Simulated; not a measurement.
**Field-gradient calculation, with input and output: Ge8Cl31O (charge −2) (part 1 of 2)**

The run: field-gradient calculation of Ge8Cl31O (defect cell, 40 atoms in the cell, total charge −2). Method and program: DFT, PBE, plane waves, PAW, no spin polarisation.

The structure derives from an entry of the Crystallography Open Database. Figures and captions count atoms from 1; the log counts them from 0 in places.

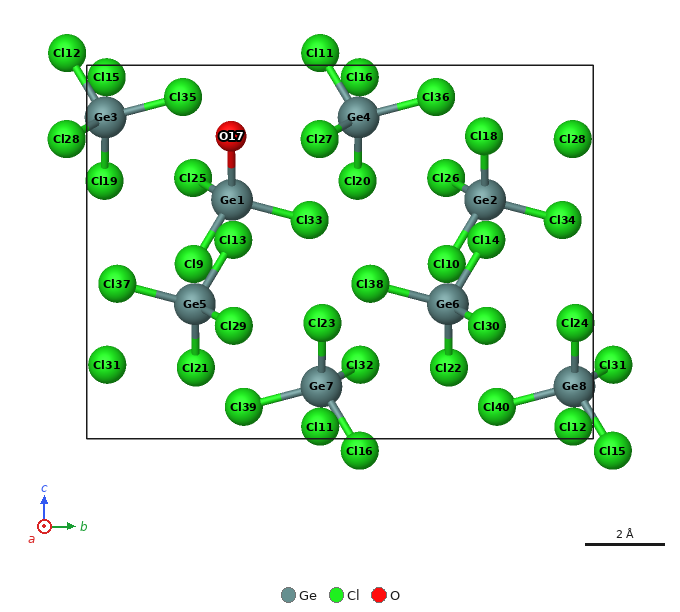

Figure 1. The structure as given in the input (ball-and-stick view of the cell of the calculation, along the a axis; bonded neighbours outside the cell are drawn too; atoms are numbered from 1 in the order of the input). Near neighbours in the crystal (not all of them lie inside the picture): Ge has 3 Cl at 2.09 to 2.10 Å and 1 O at 2.10 Å; Ge has 4 Cl at 2.09 to 2.10 Å; Cl has 1 Ge at 2.09 to 2.10 Å; O has 1 Ge at 2.10 Å.

### Input file
```yaml
crystal:
  lattice:
    - [9.69, 0.0, 0.0]
    - [0.0, 12.902, 0.0]
    - [-2.2111359411, 0.0, 9.5206068005]
  atoms:
    - { symbol: Ge, position: [0.25164, 0.28675, 0.63977] }
    - { symbol: Ge, position: [0.25164, 0.78675, 0.63977] }
    - { symbol: Ge, position: [0.74836, 0.03675, 0.86023] }
    - { symbol: Ge, position: [0.74836, 0.53675, 0.86023] }
    - { symbol: Ge, position: [0.74836, 0.21325, 0.36023] }
    - { symbol: Ge, position: [0.74836, 0.71325, 0.36023] }
    - { symbol: Ge, position: [0.25164, 0.46325, 0.13977] }
    - { symbol: Ge, position: [0.25164, 0.96325, 0.13977] }
    - { symbol: Cl, position: [0.30205, 0.21094, 0.4677] }
    - { symbol: Cl, position: [0.30205, 0.71094, 0.4677] }
    - { symbol: Cl, position: [0.69795, 0.46094, 0.0323] }
    - { symbol: Cl, position: [0.69795, 0.96094, 0.0323] }
    - { symbol: Cl, position: [0.69795, 0.28906, 0.5323] }
    - { symbol: Cl, position: [0.69795, 0.78906, 0.5323] }
    - { symbol: Cl, position: [0.30205, 0.03906, 0.9677] }
    - { symbol: Cl, position: [0.30205, 0.53906, 0.9677] }
    - { symbol: O, position: [0.42835, 0.28473, 0.80965] }
    - { symbol: Cl, position: [0.42835, 0.78473, 0.80965] }
    - { symbol: Cl, position: [0.57165, 0.03473, 0.69035] }
    - { symbol: Cl, position: [0.57165, 0.53473, 0.69035] }
    - { symbol: Cl, position: [0.57165, 0.21527, 0.19035] }
    - { symbol: Cl, position: [0.57165, 0.71527, 0.19035] }
    - { symbol: Cl, position: [0.42835, 0.46527, 0.30965] }
    - { symbol: Cl, position: [0.42835, 0.96527, 0.30965] }
    - { symbol: Cl, position: [0.08347, 0.20987, 0.69787] }
    - { symbol: Cl, position: [0.08347, 0.70987, 0.69787] }
    - { symbol: Cl, position: [0.91653, 0.45987, 0.80213] }
    - { symbol: Cl, position: [0.91653, 0.95987, 0.80213] }
    - { symbol: Cl, position: [0.91653, 0.29013, 0.30213] }
    - { symbol: Cl, position: [0.91653, 0.79013, 0.30213] }
    - { symbol: Cl, position: [0.08347, 0.04013, 0.19787] }
    - { symbol: Cl, position: [0.08347, 0.54013, 0.19787] }
    - { symbol: Cl, position: [0.1921, 0.43995, 0.5853] }
    - { symbol: Cl, position: [0.1921, 0.93995, 0.5853] }
    - { symbol: Cl, position: [0.8079, 0.18995, 0.9147] }
    - { symbol: Cl, position: [0.8079, 0.68995, 0.9147] }
    - { symbol: Cl, position: [0.8079, 0.06005, 0.4147] }
    - { symbol: Cl, position: [0.8079, 0.56005, 0.4147] }
    - { symbol: Cl, position: [0.1921, 0.31005, 0.0853] }
    - { symbol: Cl, position: [0.1921, 0.81005, 0.0853] }
total_charge: -2
kpoints:
  mp_grid: { grid: [2, 2, 2] }
scf:
  occupations: { method: fermi_dirac, width: 0.01 }
  convergence: { dr2_threshold: 1.0e-11 }
hamiltonian:
  xc: pbe
  pseudopotentials: { kind: paw }
output:
  forces: true
  stress: true
  populations: true
  efg:
    quadrupole_moments_barn: { Ge: -0.196, Cl: -0.08112, O: -0.02558 }
    contact_densities: true
```

Run on 4 threads of Arm Neoverse V1, 24 GiB of memory available, shared host.

Launch command:
```bash
dft run input.yaml --threads 4 --pin off --max-ram 8192MiB --backend cpu --events-out ev --progress --plain --runs-dir out
```

### The program's output
```
Engine: dft, aarch64-unknown-linux-gnu
Pseudopotentials: kind: paw
Pseudopotential: Ge, paw, valence charge 14, recommended cutoff 420 eV (normal), Ge.paw
Pseudopotential: Cl, paw, valence charge 7, recommended cutoff 420 eV (normal), Cl.paw
Pseudopotential: O, paw, valence charge 6, recommended cutoff 420 eV (normal), O.paw
Functional definition: PBE
  parameter kappa = 0.804
  parameter beta = 0.06672455060314922
  exchange = pbe_x(kappa = kappa, mu = beta*pi^2/3)
  correlation = pbe_c(beta = beta)
Crystal: 40 atoms, lattice volume = 1190.270 Å³
Basis set: ecut = 420 eV, 23251 PW (Γ), exchange–correlation on 144×180×144 points (8 copies of the dense FFT grid, shifted against one another)
Bands: 209, of which v1, the nominal top of the filled ones, is band 169 counted from 1 (168 counted from 0)
Symmetry: 1 space group operations
Space group: P1 (ITA 1), of the structure as read, at distance tolerance 1.1e-4 Å
k-points: 8
Non-local potential: Ge, projectors of the file, l = 0: 2, l = 1: 2, l = 2: 3, l = 3: 1
Non-local potential: Cl, projectors of the file, l = 0: 2, l = 1: 2, l = 2: 2
Non-local potential: O, projectors of the file, l = 0: 2, l = 1: 2, l = 2: 1
PAW form: soft (Blöchl's): semilocal exchange-correlation on the pseudo side does not see the compensation charge
PAW one-centre angular grid: Ge, 590 points (default); XC on 64 Gauss nodes
PAW one-centre angular grid: Cl, 110 points (default); XC on 64 Gauss nodes
PAW one-centre angular grid: O, 110 points (default); XC on 64 Gauss nodes
Initial density: superposition of atomic densities (neutral atoms scaled as one to the charged cell's electrons: chi_scale 0, normalization atom), corrected by the library's trained network
Initial wavefunctions: pseudopotential atomic-orbital guess
Functional: x = pbe(κ = 0.804, μ = 0.2195149727645171), c = pbe(β = 0.06672455060314922)
SCF iter   1: F=—  HF=-68417.611440 eV  |F-HF|=—  |Δ(HF+E_count)|=         —  Δρ=1.57e-2  dr2=5.11e0  ethr=1.77e-3  ⟨swp⟩=6.0  Hψ=6729  notcnv=0  defer=87
preconditioner: auto → LDOS  [metal: Δε(μ)=0.007 eV  Ē_g=11.168 eV  σ=0.010 eV  W_gap=0.17  n_scr=232 (ndim 8)  ℏωp=16.7 eV  f_vac=0.143  D(μ)=28.79/eV (n_scr^D=184)  β→1.0]
SCF iter   2: F=—  HF=-68416.420760 eV  |F-HF|=—  |Δ(HF+E_count)|=    1.19e0  Δρ=1.30e-2  dr2=1.72e0  ethr=1.52e-3  ⟨swp⟩=3.0  Hψ=3574  notcnv=0  defer=167
SCF iter   3: F=—  HF=-68416.212877 eV  |F-HF|=—  |Δ(HF+E_count)|=   2.08e-1  Δρ=5.46e-3  dr2=5.62e-1  ethr=5.10e-4  ⟨swp⟩=3.0  Hψ=3440  notcnv=0  defer=216
SCF iter   4: F=—  HF=-68416.128211 eV  |F-HF|=—  |Δ(HF+E_count)|=   8.47e-2  Δρ=2.71e-3  dr2=1.33e-1  ethr=1.67e-4  ⟨swp⟩=3.0  Hψ=2808  notcnv=0  defer=221
SCF iter   5: F=—  HF=-68416.106469 eV  |F-HF|=—  |Δ(HF+E_count)|=   2.17e-2  Δρ=1.23e-3  dr2=2.97e-2  ethr=3.94e-5  ⟨swp⟩=3.0  Hψ=2815  notcnv=0  defer=225
SCF iter   6: F=—  HF=-68416.104067 eV  |F-HF|=—  |Δ(HF+E_count)|=   2.40e-3  Δρ=1.04e-3  dr2=2.01e-2  ethr=8.83e-6  ⟨swp⟩=3.0  Hψ=2622  notcnv=0  defer=225
SCF iter   7: F=—  HF=-68416.101320 eV  |F-HF|=—  |Δ(HF+E_count)|=   2.75e-3  Δρ=7.03e-4  dr2=1.00e-2  ethr=5.97e-6  ⟨swp⟩=3.2  Hψ=2636  notcnv=0  defer=225
SCF iter   8: F=—  HF=-68416.099274 eV  |F-HF|=—  |Δ(HF+E_count)|=   2.05e-3  Δρ=3.99e-4  dr2=2.94e-3  ethr=2.97e-6  ⟨swp⟩=3.1  Hψ=2278  notcnv=0  defer=225
SCF iter   9: F=—  HF=-68416.098847 eV  |F-HF|=—  |Δ(HF+E_count)|=   4.26e-4  Δρ=2.38e-4  dr2=9.75e-4  ethr=8.73e-7  ⟨swp⟩=2.0  Hψ=2162  notcnv=0  defer=225
SCF iter  10: F=—  HF=-68416.098694 eV  |F-HF|=—  |Δ(HF+E_count)|=   1.53e-4  Δρ=1.21e-4  dr2=2.56e-4  ethr=2.89e-7  ⟨swp⟩=2.0  Hψ=2178  notcnv=0  defer=225
SCF iter  11: F=—  HF=-68416.098646 eV  |F-HF|=—  |Δ(HF+E_count)|=   4.78e-5  Δρ=5.95e-5  dr2=6.66e-5  ethr=7.60e-8  ⟨swp⟩=2.0  Hψ=2153  notcnv=0  defer=225
SCF iter  12: F=—  HF=-68416.098522 eV  |F-HF|=—  |Δ(HF+E_count)|=   1.25e-4  Δρ=3.48e-5  dr2=2.31e-5  ethr=1.98e-8  ⟨swp⟩=2.0  Hψ=2618  notcnv=0  defer=225
SCF iter  13: F=—  HF=-68416.099151 eV  |F-HF|=—  |Δ(HF+E_count)|=   6.30e-4  Δρ=2.50e-5  dr2=1.18e-5  ethr=6.86e-9  ⟨swp⟩=2.9  Hψ=2934  notcnv=0  defer=225
SCF iter  14: F=—  HF=-68416.099150 eV  |F-HF|=—  |Δ(HF+E_count)|=   1.37e-6  Δρ=1.72e-5  dr2=5.75e-6  ethr=3.50e-9  ⟨swp⟩=2.0  Hψ=2166  notcnv=0  defer=225
SCF iter  15: F=—  HF=-68416.099149 eV  |F-HF|=—  |Δ(HF+E_count)|=   6.10e-7  Δρ=1.39e-5  dr2=3.45e-6  ethr=1.71e-9  ⟨swp⟩=2.0  Hψ=2227  notcnv=0  defer=225
SCF iter  16: F=—  HF=-68416.099149 eV  |F-HF|=—  |Δ(HF+E_count)|=   3.69e-7  Δρ=8.48e-6  dr2=1.27e-6  ethr=1.02e-9  ⟨swp⟩=2.0  Hψ=2241  notcnv=0  defer=225
SCF iter  17: F=—  HF=-68416.099149 eV  |F-HF|=—  |Δ(HF+E_count)|=   1.64e-7  Δρ=4.17e-6  dr2=3.25e-7  ethr=3.78e-10  ⟨swp⟩=2.0  Hψ=2514  notcnv=0  defer=225
SCF iter  18: F=—  HF=-68416.099149 eV  |F-HF|=—  |Δ(HF+E_count)|=   3.60e-8  Δρ=2.79e-6  dr2=1.32e-7  ethr=9.63e-11  ⟨swp⟩=2.0  Hψ=2516  notcnv=0  defer=225
SCF iter  19: F=—  HF=-68416.099149 eV  |F-HF|=—  |Δ(HF+E_count)|=   1.18e-8  Δρ=1.61e-6  dr2=4.32e-8  ethr=3.93e-11  ⟨swp⟩=2.0  Hψ=2227  notcnv=0  defer=225
SCF iter  20: F=—  HF=-68416.099149 eV  |F-HF|=—  |Δ(HF+E_count)|=   2.90e-9  Δρ=1.05e-6  dr2=1.79e-8  ethr=1.28e-11  ⟨swp⟩=2.0  Hψ=2227  notcnv=0  defer=225
SCF iter  21: F=—  HF=-68416.099149 eV  |F-HF|=—  |Δ(HF+E_count)|=  2.04e-10  Δρ=6.55e-7  dr2=8.86e-9  ethr=5.30e-12  ⟨swp⟩=2.0  Hψ=2227  notcnv=0  defer=225
SCF iter  22: F=—  HF=-68416.099149 eV  |F-HF|=—  |Δ(HF+E_count)|=   1.27e-9  Δρ=4.10e-7  dr2=3.35e-9  ethr=2.63e-12  ⟨swp⟩=2.0  Hψ=2235  notcnv=0  defer=225
SCF iter  23: F=—  HF=-68416.099149 eV  |F-HF|=—  |Δ(HF+E_count)|=  4.37e-10  Δρ=2.87e-7  dr2=1.40e-9  ethr=1.00e-12  ⟨swp⟩=2.0  Hψ=2110  notcnv=0  defer=225
SCF iter  24: F=—  HF=-68416.099149 eV  |F-HF|=—  |Δ(HF+E_count)|=  7.28e-11  Δρ=2.09e-7  dr2=9.28e-10  ethr=1.00e-12  ⟨swp⟩=2.0  Hψ=1471  notcnv=0  defer=225
SCF iter  25: F=—  HF=-68416.099149 eV  |F-HF|=—  |Δ(HF+E_count)|=  5.82e-11  Δρ=1.56e-7  dr2=4.64e-10  ethr=1.00e-12  ⟨swp⟩=2.0  Hψ=2223  notcnv=0  defer=225
SCF iter  26: F=—  HF=-68416.099149 eV  |F-HF|=—  |Δ(HF+E_count)|=  8.73e-11  Δρ=8.91e-8  dr2=1.63e-10  ethr=1.00e-12  ⟨swp⟩=2.0  Hψ=1983  notcnv=0  defer=225
SCF iter  27: F=—  HF=-68416.099149 eV  |F-HF|=—  |Δ(HF+E_count)|=    0.00e0  Δρ=6.45e-8  dr2=7.28e-11  ethr=1.00e-12  ⟨swp⟩=1.0  Hψ=1447  notcnv=0  defer=225
SCF iter  28: F=—  HF=-68416.099149 eV  |F-HF|=—  |Δ(HF+E_count)|=    0.00e0  Δρ=4.21e-8  dr2=3.19e-11  ethr=1.00e-12  ⟨swp⟩=1.0  Hψ=1447  notcnv=0  defer=225
SCF iter  29: F=—  HF=-68416.099149 eV  |F-HF|=—  |Δ(HF+E_count)|=  2.91e-11  Δρ=3.70e-8  dr2=2.48e-11  ethr=1.00e-12  ⟨swp⟩=1.0  Hψ=1447  notcnv=0  defer=225
SCF iter  30: F=-68416.099149 eV  HF=-68416.099149 eV  |F-HF|=0.00e0  |Δ(HF+E_count)|=    0.00e0  Δρ=2.19e-8  dr2=8.61e-12  ethr=1.00e-12  ⟨swp⟩=17.5  Hψ=10848  notcnv=0
SCF 1 converged in 30 iterations: F = -68416.099149 eV  dr2 = 8.61e-12
  greatest PAW one-centre occupation: 0.999 electrons in one spin orbital (limit 2), on the Ge atom at site 0 (counted from 0), in its partial waves of l = 2
```

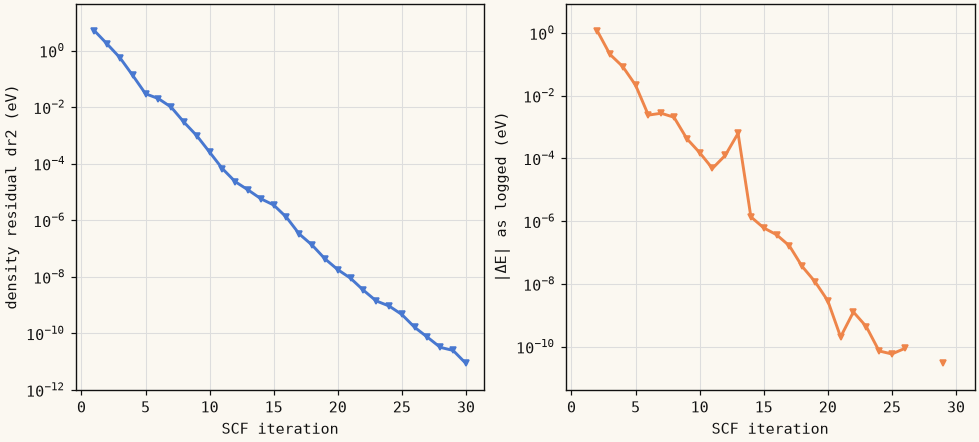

Figure 2. Convergence of the self-consistent field: density residual dr2 and size of the energy change against the SCF iteration. The residual falls at every step.

```
SCF converged after 30 iterations
Free energy (F): -68416.099149 eV
Harris-Foulkes:  -68416.099149 eV  (|F-HF|=0.00e0)
Internal energy: -68416.091234 eV  (E = F + TS)
E sigma→0 (E₀):  -68416.095192 eV
Entropy (-TS):   -0.007914 eV (-0.198 meV/atom)
Fermi energy:    4.322411 eV
--- Per-component energies (eV) ---
  E_band       = -3102.955664
  E_kinetic    = 6076.077537
  E_local      = -37286.066455  (includes V_loc(G=0)·N_el)
  E_nonlocal   = 4317.104907
  E_hartree    = 15332.430704
  E_xc         = -4002.973026
  E_vxc        = -4397.646987  (∫ρ·V_xc dr)
  E_paw        = -36777.074519  (= ΣΔE_a)
  E_vpaw       = -2477.293897  (= ΣTr[D̂ρ^β])
  E_aug_tail   = 0.007775  (compensation charges beyond the density's cutoff)
  E_ewald      = -16075.598157
  E_smearing   = -0.007914  (= −TS)
  E_closure    = 0.000000  (closes the sum)
  E_deformation_potential = -15.934045  (in the stress; not in F)
  Σ components = -68416.099149   (vs F -68416.099149, Δ=0.00e0)
--- Forces (eV/Å), atoms counted from 1 ---
  atom   1  Ge     4.74237025    -0.12601479     5.60409487
  atom   2  Ge     0.11294505     0.03823016    -0.03341000
  atom   3  Ge    -0.29530408     0.32002800    -0.14244835
  atom   4  Ge    -0.35412878    -0.28436236    -0.06450151
  atom   5  Ge    -0.27384865     0.16784818     0.01253006
  atom   6  Ge    -0.14273853    -0.05394129     0.03087405
  atom   7  Ge     0.24256932    -0.18294659    -0.19531544
  atom   8  Ge     0.20923514     0.16477664    -0.18551932
  atom   9  Cl     0.37502477    -0.64815947    -1.35208556
  atom  10  Cl     0.54891956    -0.62991895    -1.04171769
  atom  11  Cl    -0.38209156    -0.43026210     0.75304739
  atom  12  Cl    -0.44963780    -0.55782175     0.88720322
  atom  13  Cl    -0.41582119     0.38252250     0.70708190
  atom  14  Cl    -0.57847054     0.68323712     1.10215707
  atom  15  Cl     0.45632706     0.58571431    -0.80419402
  atom  16  Cl     0.37730945     0.46092478    -0.71274214
  atom  17  O     -2.98546096     0.01933115    -3.60389710
  atom  18  Cl     0.81118324    -0.03702426     1.05501004
  atom  19  Cl    -0.57909179    -0.03261613    -0.73934307
  atom  20  Cl    -0.56750594     0.00032577    -0.72045835
  atom  21  Cl    -0.50254517     0.01997984    -0.73981042
  atom  22  Cl    -0.86147350     0.04113757    -1.11601058
  atom  23  Cl     0.63827303     0.03273894     0.81037851
  atom  24  Cl     0.71768151    -0.00129939     0.93348246
  atom  25  Cl    -1.49041754    -0.70245854     0.12052585
  atom  26  Cl    -1.16904587    -0.64837103     0.36492722
  atom  27  Cl     0.96067956    -0.50725408    -0.28965109
  atom  28  Cl     1.02138200    -0.59149414    -0.29343303
  atom  29  Cl     0.89773362     0.46810055    -0.28785493
  atom  30  Cl     1.25135109     0.70261902    -0.39046872
  atom  31  Cl    -1.05214649     0.56163421     0.33605545
  atom  32  Cl    -0.98655884     0.55863528     0.30122030
  atom  33  Cl    -0.54196148     1.41676440    -0.63272415
  atom  34  Cl    -0.30918161     1.28368910    -0.32523474
  atom  35  Cl     0.24496241     0.94088980     0.27051077
  atom  36  Cl     0.28568221     1.16277530     0.30187329
  atom  37  Cl     0.25285196    -1.04660748     0.25615731
  atom  38  Cl     0.33655947    -1.37099738     0.35209722
  atom  39  Cl    -0.24288558    -0.90964802    -0.23874642
  atom  40  Cl    -0.30272543    -1.25070496    -0.28966078
  max |Σ_I F_I| component: 6.09e-7 eV/Å
--- Stress (GPa, compression-positive) ---
        3.844868      -0.013724      -0.839925
       -0.013724       4.611937       0.033390
       -0.839925       0.033390       3.365353
  P = ⅓ Tr σ = 3.9407 GPa (39.407 kbar)
--- PAW observables at the nuclei: V_zz in 10²¹ V/m², potentials from the cell's mean, atoms counted from 1 ---
  atom   1  Ge V_zz =    -1.819968   η = 0.0560   by run symmetry: allowed   C_q = +8.6253 MHz
            electrostatic potential = -4314.596426 V   contact ρ = 210238.722065 e/Å³
  atom   2  Ge V_zz =    -0.349568   η = 0.7341   by run symmetry: allowed   C_q = +1.6567 MHz
            electrostatic potential = -4313.261201 V   contact ρ = 210239.414243 e/Å³
  atom   3  Ge V_zz =    -0.749427   η = 0.5046   by run symmetry: allowed   C_q = +3.5517 MHz
            electrostatic potential = -4313.172829 V   contact ρ = 210234.475771 e/Å³
  atom   4  Ge V_zz =    +0.486874   η = 0.6193   by run symmetry: allowed   C_q = -2.3074 MHz
            electrostatic potential = -4313.156277 V   contact ρ = 210234.006715 e/Å³
  atom   5  Ge V_zz =    +0.507420   η = 0.7661   by run symmetry: allowed   C_q = -2.4048 MHz
            electrostatic potential = -4313.097152 V   contact ρ = 210232.523668 e/Å³
  atom   6  Ge V_zz =    -0.285804   η = 0.7749   by run symmetry: allowed   C_q = +1.3545 MHz
            electrostatic potential = -4313.292673 V   contact ρ = 210241.049035 e/Å³
  atom   7  Ge V_zz =    -0.636572   η = 0.8611   by run symmetry: allowed   C_q = +3.0169 MHz
            electrostatic potential = -4313.145088 V   contact ρ = 210233.552977 e/Å³
  atom   8  Ge V_zz =    -0.813649   η = 0.1579   by run symmetry: allowed   C_q = +3.8561 MHz
            electrostatic potential = -4313.183485 V   contact ρ = 210236.502340 e/Å³
  atom   9  Cl V_zz =   +22.116582   η = 0.0363   by run symmetry: allowed   C_q = -43.3811 MHz
            electrostatic potential = -1771.733405 V   contact ρ = 24096.539519 e/Å³
  atom  10  Cl V_zz =   +23.843505   η = 0.0084   by run symmetry: allowed   C_q = -46.7684 MHz
            electrostatic potential = -1770.988209 V   contact ρ = 24097.322175 e/Å³
  atom  11  Cl V_zz =   +25.624242   η = 0.0436   by run symmetry: allowed   C_q = -50.2613 MHz
            electrostatic potential = -1771.061439 V   contact ρ = 24097.454443 e/Å³
  atom  12  Cl V_zz =   +24.591279   η = 0.0185   by run symmetry: allowed   C_q = -48.2351 MHz
            electrostatic potential = -1770.919123 V   contact ρ = 24097.247431 e/Å³
  atom  13  Cl V_zz =   +25.825294   η = 0.0357   by run symmetry: allowed   C_q = -50.6556 MHz
            electrostatic potential = -1771.001828 V   contact ρ = 24097.721000 e/Å³
  atom  14  Cl V_zz =   +23.451494   η = 0.0153   by run symmetry: allowed   C_q = -45.9995 MHz
            electrostatic potential = -1770.987528 V   contact ρ = 24097.361051 e/Å³
  atom  15  Cl V_zz =   +25.242909   η = 0.0092   by run symmetry: allowed   C_q = -49.5133 MHz
            electrostatic potential = -1771.048011 V   contact ρ = 24098.056746 e/Å³
  atom  16  Cl V_zz =   +25.670839   η = 0.0262   by run symmetry: allowed   C_q = -50.3527 MHz
            electrostatic potential = -1771.046343 V   contact ρ = 24097.522116 e/Å³
  atom  17  O  V_zz =   +23.474422   η = 0.0597   by run symmetry: allowed   C_q = -14.5194 MHz
            electrostatic potential = -619.906274 V   contact ρ = 2162.542288 e/Å³
  atom  18  Cl V_zz =   +24.103267   η = 0.0161   by run symmetry: allowed   C_q = -47.2779 MHz
            electrostatic potential = -1770.969549 V   contact ρ = 24097.472804 e/Å³
  atom  19  Cl V_zz =   +25.808395   η = 0.0367   by run symmetry: allowed   C_q = -50.6225 MHz
            electrostatic potential = -1771.080390 V   contact ρ = 24097.624548 e/Å³
  atom  20  Cl V_zz =   +25.848108   η = 0.0541   by run symmetry: allowed   C_q = -50.7004 MHz
            electrostatic potential = -1771.064587 V   contact ρ = 24097.601964 e/Å³
  atom  21  Cl V_zz =   +25.897568   η = 0.0157   by run symmetry: allowed   C_q = -50.7974 MHz
            electrostatic potential = -1770.987873 V   contact ρ = 24097.847788 e/Å³
  atom  22  Cl V_zz =   +23.738036   η = 0.0155   by run symmetry: allowed   C_q = -46.5615 MHz
            electrostatic potential = -1770.973261 V   contact ρ = 24097.489172 e/Å³
  atom  23  Cl V_zz =   +25.211483   η = 0.0220   by run symmetry: allowed   C_q = -49.4516 MHz
            electrostatic potential = -1770.956012 V   contact ρ = 24097.398350 e/Å³
  atom  24  Cl V_zz =   +24.570035   η = 0.0096   by run symmetry: allowed   C_q = -48.1935 MHz
            electrostatic potential = -1770.921574 V   contact ρ = 24097.359804 e/Å³
  atom  25  Cl V_zz =   +21.760150   η = 0.0207   by run symmetry: allowed   C_q = -42.6819 MHz
            electrostatic potential = -1771.702775 V   contact ρ = 24096.555619 e/Å³
  atom  26  Cl V_zz =   +23.643764   η = 0.0121   by run symmetry: allowed   C_q = -46.3766 MHz
```

The run behind this (40 atoms in its input) took 2.2 min of wall time on 4 threads of Arm Neoverse V1. The machine was shared, and the program was a development build.
